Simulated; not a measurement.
## Run report: Ga$_{2}$AsP, single-point calculation

- system: Ga$_{2}$AsP (R3m, 8 atoms in the cell)
- method: DFT PBEsol, scalar-relativistic, plane waves, PAW, no spin polarisation

The structure derives from a Materials Project entry. It belongs to a series of runs on one base structure; here: the relaxed cell repeated 2 times. Figures and captions count atoms from 1; the log counts them from 0 in places.

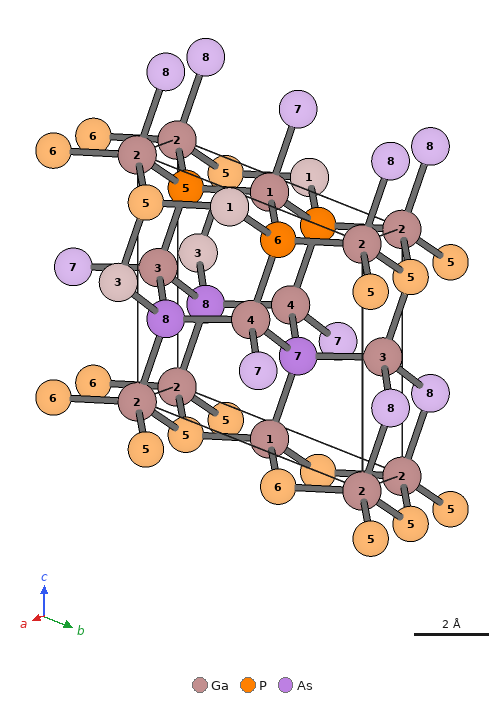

Fig. 1: The structure (ball-and-stick view of the cell of the calculation, seen slightly off an axis; neighbours outside the cell are drawn fainter; atoms are numbered from 1 in the order of the input). An atom can appear more than once, as a periodic image. Near neighbours in the periodic cell (some may lie outside the picture): Ga has 1 As at 2.45 Å and 3 P at 2.39 Å; Ga has 3 As at 2.42 Å and 1 P at 2.36 Å; P has 4 Ga at 2.36 to 2.39 Å; As has 4 Ga at 2.42 to 2.45 Å.

Summary:

- outcome: converged
- space group (tolerance 0.01 Å): R3m (160)
- electrons treated: 92
- free energy: −26081.7486 eV
- Fermi energy: 8.161 eV
- gap on the k-point mesh: 0.96 eV
- pressure: −0.01 GPa
- largest force (length of the vector): 0.005 eV/Å
- hardware: 2 threads of Intel Xeon (Sapphire Rapids), 32 GiB of memory available, shared host
- wall time: 22 s (CPU time 44 s)
- peak memory: 0.71 GiB

Input file:
```yaml
crystal:
  lattice:
    - [-1.9610798119, 3.3966898719, 0.0]
    - [-5.8832394356, -3.3966898719, 0.0]
    - [1.9610798119, 1.1322299573, 6.4086276822]
  atoms:
    - { symbol: Ga, position: [0.5, 0.497503383, 0.9925101491] }
    - { symbol: Ga, position: [1.0, 0.997503383, 0.9925101491] }
    - { symbol: Ga, position: [0.5, 0.0025786384, 0.5077359153] }
    - { symbol: Ga, position: [1.0, 0.5025786384, 0.5077359153] }
    - { symbol: P, position: [0.5, 0.1251109481, 0.8753328444] }
    - { symbol: P, position: [0.0, 0.6251109481, 0.8753328444] }
    - { symbol: As, position: [0.5, 0.6248070204, 0.3744210613] }
    - { symbol: As, position: [1.0, 0.1248070204, 0.3744210613] }
basis:
  ecutwfc: 420
kpoints:
  mp_grid: { grid: [8, 4, 4] }
hamiltonian:
  xc: pbesol
scf:
  occupations: { method: gaussian, width: 0.05 }
output:
  forces: true
  stress: true
  eigenvalues: true
  write_density: true
  write_potential: true
  elf: true
  volumetric_format: npy
```

Command:
```bash
dft run input.yaml --threads 2 --pin off --max-ram 5120MiB --backend cpu --events-out ev --progress --plain --runs-dir out
```

Output:
```
Engine: dft, x86_64-unknown-linux-gnu
Pseudopotentials: kind: paw
Pseudopotential: Ga, paw, valence charge 13, recommended cutoff 420 eV (normal), Ga.paw
Pseudopotential: P, paw, valence charge 5, recommended cutoff 420 eV (normal), P.paw
Pseudopotential: As, paw, valence charge 15, recommended cutoff 420 eV (normal), As.paw
Functional definition: PBEsol
  exchange = pbesol_x
  correlation = pbesol_c
Crystal: 8 atoms, lattice volume = 170.756 Å³
Basis set: ecut = 420 eV, 3341 PW (Γ), exchange–correlation on 54×96×96 points (8 copies of the dense FFT grid, shifted against one another)
Bands: 56, of which v1, the nominal top of the filled ones, is band 46 counted from 1 (45 counted from 0)
Symmetry: 4 space group operations
Space group: R3m (ITA 160), of the structure as read, at distance tolerance 5.5e-5 Å
k-points: 50 of 128 (time reversal used)
Non-local potential: Ga, projectors of the file, l = 0: 2, l = 1: 2, l = 2: 3, l = 3: 1
Non-local potential: P, projectors of the file, l = 0: 2, l = 1: 2, l = 2: 2
Non-local potential: As, projectors of the file, l = 0: 2, l = 1: 2, l = 2: 3, l = 3: 1
PAW form: soft (Blöchl's): semilocal exchange-correlation on the pseudo side does not see the compensation charge
PAW frozen core: Ga, regenerated for the run's functional, and the local potential with it (the file was generated under x = pbe(κ = 0.804, μ = 0.2195149727645171), c = pbe(β = 0.06672455060314922))
PAW frozen core: P, regenerated for the run's functional, and the local potential with it (the file was generated under x = pbe(κ = 0.804, μ = 0.2195149727645171), c = pbe(β = 0.06672455060314922))
PAW frozen core: As, regenerated for the run's functional, and the local potential with it (the file was generated under x = pbe(κ = 0.804, μ = 0.2195149727645171), c = pbe(β = 0.06672455060314922))
PAW one-centre angular grid: Ga, 590 points (default); XC on 64 Gauss nodes
PAW one-centre angular grid: P, 110 points (default); XC on 64 Gauss nodes
PAW one-centre angular grid: As, 590 points (default); XC on 64 Gauss nodes
Initial density: superposition of atomic densities (neutral atoms: chi_scale 0, normalization atom), corrected by the library's trained network
Initial wavefunctions: pseudopotential atomic-orbital guess
Functional: x = pbesol(κ = 0.804, μ = 0.12345679012345678), c = pbesol(β = 0.046)
SCF iter   1: F=—  HF=-26081.769659 eV  |F-HF|=—  |Δ(HF+E_count)|=         —  Δρ=3.97e-3  dr2=4.84e-2  ethr=1.77e-3  ⟨swp⟩=7.1  Hψ=11281  notcnv=0  defer=13
preconditioner: auto → Resta (q_TF=auto, 2.461 Å⁻¹)  ε∞=3.9  [insulator: Δε(μ)=0.968 eV  Ē_g=14.190 eV  σ=0.050 eV  W_gap=1.00  n_scr=36 (ndim 8)  ℏωp=24.1 eV  f_vac=0.042  D(μ)=0.00/eV (n_scr^D=0)  ε∞_Penn≈3.9]
SCF iter   2: F=—  HF=-26081.750298 eV  |F-HF|=—  |Δ(HF+E_count)|=   1.94e-2  Δρ=2.04e-3  dr2=1.01e-2  ethr=5.26e-5  ⟨swp⟩=2.0  Hψ=3793  notcnv=0  defer=91
SCF iter   3: F=—  HF=-26081.748927 eV  |F-HF|=—  |Δ(HF+E_count)|=   1.37e-3  Δρ=7.97e-4  dr2=1.15e-3  ethr=1.10e-5  ⟨swp⟩=2.0  Hψ=4376  notcnv=0  defer=91
SCF iter   4: F=—  HF=-26081.748504 eV  |F-HF|=—  |Δ(HF+E_count)|=   4.23e-4  Δρ=3.30e-4  dr2=3.32e-4  ethr=1.25e-6  ⟨swp⟩=2.0  Hψ=4385  notcnv=0  defer=91
SCF iter   5: F=—  HF=-26081.748583 eV  |F-HF|=—  |Δ(HF+E_count)|=   7.90e-5  Δρ=1.17e-4  dr2=3.54e-5  ethr=3.61e-7  ⟨swp⟩=2.1  Hψ=4136  notcnv=0  defer=91
SCF iter   6: F=—  HF=-26081.748607 eV  |F-HF|=—  |Δ(HF+E_count)|=   2.38e-5  Δρ=2.32e-5  dr2=9.20e-7  ethr=3.85e-8  ⟨swp⟩=2.1  Hψ=4309  notcnv=0  defer=91
SCF iter   7: F=—  HF=-26081.748608 eV  |F-HF|=—  |Δ(HF+E_count)|=   1.44e-6  Δρ=6.84e-6  dr2=7.87e-8  ethr=1.09e-10  ⟨swp⟩=14.8  Hψ=22953  notcnv=0
SCF iter   8: F=-26081.748608 eV  HF=-26081.748608 eV  |F-HF|=7.43e-9  |Δ(HF+E_count)|=   5.05e-9  Δρ=2.36e-6  dr2=5.00e-9  ethr=8.55e-11  ⟨swp⟩=8.4  Hψ=19194  notcnv=0
SCF 1 converged in 8 iterations: F = -26081.748608 eV  dr2 = 5.00e-9
  greatest PAW one-centre occupation: 0.999 electrons in one spin orbital (limit 2), on the As atom at site 7 (counted from 0), in its partial waves of l = 2
```

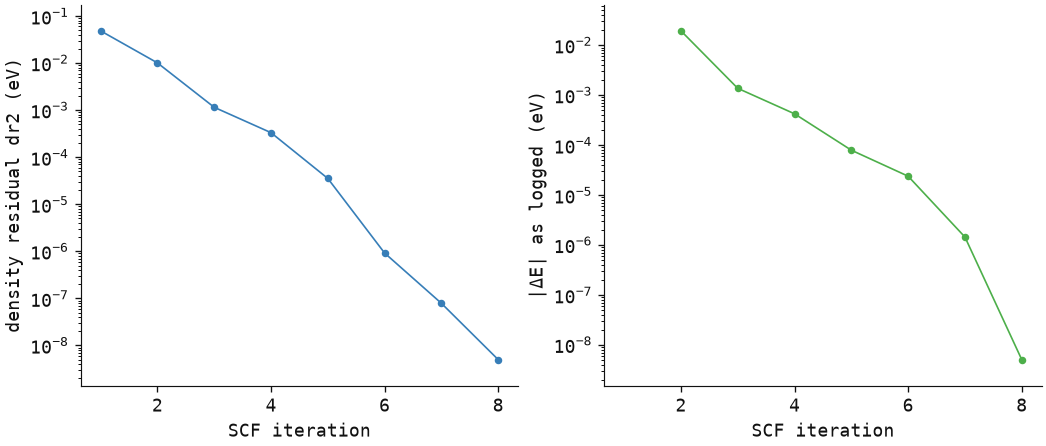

Fig. 2: Convergence of the self-consistent field: density residual dr2 and size of the energy change against the SCF iteration. The residual falls at every step.

```
SCF converged after 8 iterations
Free energy (F): -26081.748608 eV
Harris-Foulkes:  -26081.748608 eV  (|F-HF|=7.43e-9)
Internal energy: -26081.748608 eV  (E = F + TS)
E sigma→0 (E₀):  -26081.748608 eV
Fermi energy:    8.161260 eV
--- Per-component energies (eV) ---
  E_band       = -753.948822
  E_kinetic    = 811.116540
  E_local      = -12758.108012  (includes V_loc(G=0)·N_el)
  E_nonlocal   = 435.518101
  E_hartree    = 6234.794428
  E_xc         = -553.869344
  E_vxc        = -512.961637  (∫ρ·V_xc dr)
  E_paw        = -12492.882566  (= ΣΔE_a)
  E_vpaw       = -1199.106737  (= ΣTr[D̂ρ^β])
  E_aug_tail   = -0.000452  (compensation charges beyond the density's cutoff)
  E_ewald      = -7763.794264
  E_core_change = 5.476961  (= ΣΔE_core)
  E_smearing   = -0.000000  (= −TS)
  E_closure    = -0.000000  (closes the sum)
  Σ components = -26081.748608   (vs F -26081.748608, Δ=0.00e0)
--- Forces (eV/Å), atoms counted from 1 ---
  atom   1  Ga     0.00201875     0.00116553     0.00303250
  atom   2  Ga     0.00201875     0.00116553     0.00303250
  atom   3  Ga     0.00285638     0.00164913     0.00156839
  atom   4  Ga     0.00285638     0.00164913     0.00156839
  atom   5  P     -0.00209344    -0.00120865    -0.00093695
  atom   6  P     -0.00209344    -0.00120865    -0.00093695
  atom   7  As    -0.00278170    -0.00160602    -0.00366548
  atom   8  As    -0.00278170    -0.00160602    -0.00366548
  max |Σ_I F_I| component: 3.07e-6 eV/Å
--- Stress (GPa, compression-positive) ---
       -0.022542      -0.011329      -0.010519
       -0.011329      -0.009460      -0.006073
       -0.010519      -0.006073      -0.009653
  P = ⅓ Tr σ = -0.0139 GPa (-0.139 kbar)
--- Band table (eV; the first three rows and the last of 50) ---
  k-point 0: bands = ["-27.3721", "-27.3713", "-27.3692", "-27.3690", "-27.3689", "-27.3683", "-27.3588", "-27.3586", "-27.3585", "-27.3574", "-7.2434", "-7.2157", "-7.1832", "-7.1528", "-7.1527", "-7.1264", "-7.0980", "-7.0792", "-7.0791", "-7.0668", "-7.0581", "-7.0478", "-6.9972", "-6.9971", "-6.9877", "-6.9688", "-6.9368", "-6.9222", "-6.9219", "-6.9150", "-5.0721", "-3.1521", "-3.1158", "-2.2747", "0.7236", "0.8880", "0.9314", "4.8461", "4.8695", "6.3689", "6.3692", "6.4522", "6.4906", "7.5702", "7.6826", "7.6829", "8.6380", "8.7961", "8.8830", "9.0090", "9.2745", "11.2948", "11.2949", "11.3875", "12.1970", "12.2363"]
  k-point 1: bands = ["-27.3721", "-27.3713", "-27.3692", "-27.3690", "-27.3689", "-27.3683", "-27.3588", "-27.3586", "-27.3585", "-27.3574", "-7.2407", "-7.2119", "-7.1804", "-7.1521", "-7.1520", "-7.1252", "-7.0963", "-7.0781", "-7.0780", "-7.0663", "-7.0623", "-7.0549", "-6.9988", "-6.9987", "-6.9893", "-6.9704", "-6.9381", "-6.9225", "-6.9223", "-6.9154", "-4.8829", "-3.5558", "-3.0858", "-2.4521", "0.9889", "1.1521", "1.7024", "4.4071", "5.0067", "5.4022", "5.7771", "6.1887", "6.4647", "6.4650", "7.4701", "7.4704", "8.9099", "9.2384", "9.6115", "9.8740", "10.2745", "11.6186", "11.6188", "11.8499", "11.9385", "12.3532"]
  k-point 2: bands = ["-27.3721", "-27.3713", "-27.3692", "-27.3690", "-27.3689", "-27.3683", "-27.3588", "-27.3586", "-27.3585", "-27.3574", "-7.2378", "-7.2078", "-7.1776", "-7.1513", "-7.1513", "-7.1240", "-7.0941", "-7.0770", "-7.0768", "-7.0672", "-7.0658", "-7.0623", "-7.0004", "-7.0003", "-6.9910", "-6.9720", "-6.9395", "-6.9228", "-6.9226", "-6.9157", "-4.4636", "-4.1778", "-2.9656", "-2.6707", "1.2572", "1.4345", "3.3958", "3.6876", "4.2344", "4.3660", "5.3004", "5.7679", "6.6079", "6.6081", "7.2235", "7.2238", "9.0886", "9.5707", "9.5973", "10.0727", "11.9591", "11.9593", "12.3109", "12.3771", "12.4713", "12.4715"]
  k-point 49: bands = ["-27.3714", "-27.3714", "-27.3693", "-27.3693", "-27.3682", "-27.3682", "-27.3587", "-27.3587", "-27.3575", "-27.3575", "-7.2435", "-7.2435", "-7.1832", "-7.1832", "-7.1264", "-7.1264", "-7.0979", "-7.0979", "-7.0669", "-7.0669", "-7.0581", "-7.0581", "-6.9876", "-6.9876", "-6.9687", "-6.9687", "-6.9366", "-6.9366", "-6.9152", "-6.9152", "-3.1519", "-3.1519", "-2.2747", "-2.2747", "0.7236", "0.7236", "0.9311", "0.9311", "4.8462", "4.8462", "4.8693", "4.8693", "6.4522", "6.4522", "6.4907", "6.4907", "8.7963", "8.7963", "9.0090", "9.0090", "9.2746", "9.2746", "12.1970", "12.1970", "12.2365", "12.2365"]
```

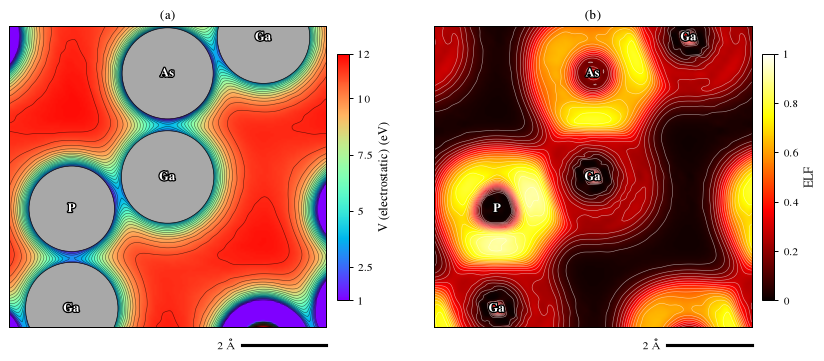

Fig. 3: (a) electrostatic potential energy of an electron; (b) electron localisation function on the (100) plane of the calculation cell. Grey discs, where drawn, cover atomic cores. Atoms in the plane: Ga, P and As. Ga–P (2.39 Å): the ELF is about 0.75 at the midpoint. Outside the cores the potential energy rises away from the atoms and is highest about 2.4 Å from the nearest atoms; outside the discs it spans about 11 eV, and its zero is arbitrary. The fields are those of the smooth PAW valence density.

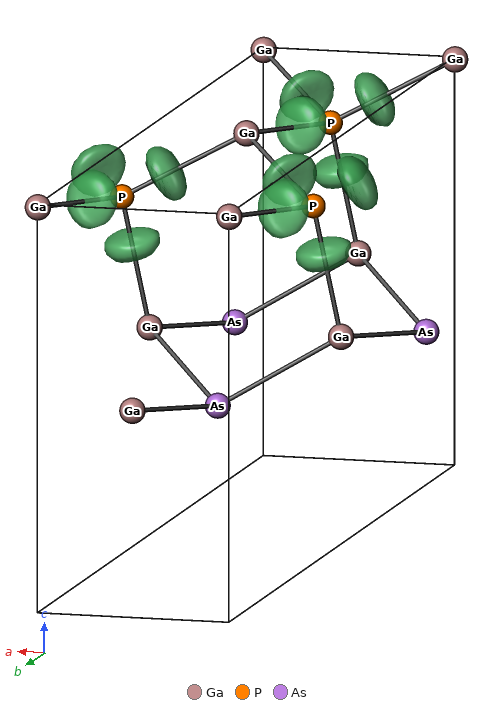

Fig. 4: Isosurface of the ELF at 0.85 (green), seen at an oblique angle. Only the valence region is drawn (cores and ρ < 0.01 e/Å³ removed). Sticks mark near contacts. The outline is the calculation cell. Values along the shortest contacts: Ga–P (2.36 Å): the ELF is about 0.75 at the midpoint. Ga–As (2.42 Å): the ELF peaks at about 0.80 between the atoms (a covalent bond).
